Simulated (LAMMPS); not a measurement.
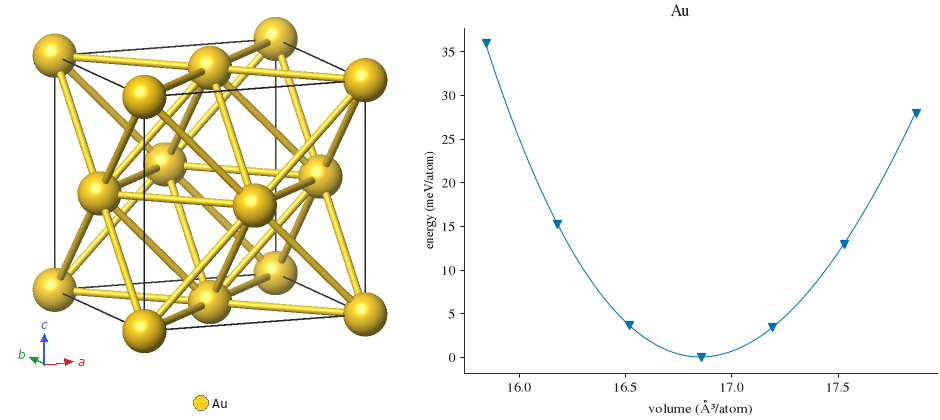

The picture above shows the energy against volume for Au, space group Fm-3m (No. 225). The conventional cell is drawn beside the plot.

The given structure:
```
CELL_PARAMETERS angstrom
0.00000 2.03500 2.03500
2.03500 0.00000 2.03500
2.03500 2.03500 0.00000
ATOMIC_POSITIONS crystal
Au 0.00000 0.00000 0.00000
```

How it was computed, with LAMMPS 22 Jul 2025 update 4: interatomic potential or force field; energies at scaled volumes of the given cell, shape and fractions fixed unless a setting frees them, counted from the fit's minimum, third-order Birch-Murnaghan fit. All runs: no spin-orbit coupling.

method MEAM; potentials library.meam.

From this curve and the settings, what does the calculation give for the pressure at the same points?

The pressure falls from 12.12 GPa at volume 15.84 Å³/atom to −8.34 GPa at 17.87 Å³/atom, and changes sign near 16.85 Å³/atom.

| volume (Å³/atom) | pressure (GPa) |
| --- | --- |
| 15.84 | 12.12 |
| 16.18 | 7.58 |
| 16.52 | 3.55 |
| 16.85 | 0.00 |
| 17.19 | −3.14 |
| 17.53 | −5.90 |
| 17.87 | −8.34 |

Timing: the LAMMPS run behind this took 0.12 s of wall time on one thread of Arm Neoverse V1. Command: `lmp -in in.lammps -log none -nocite`. The host was shared with other jobs.
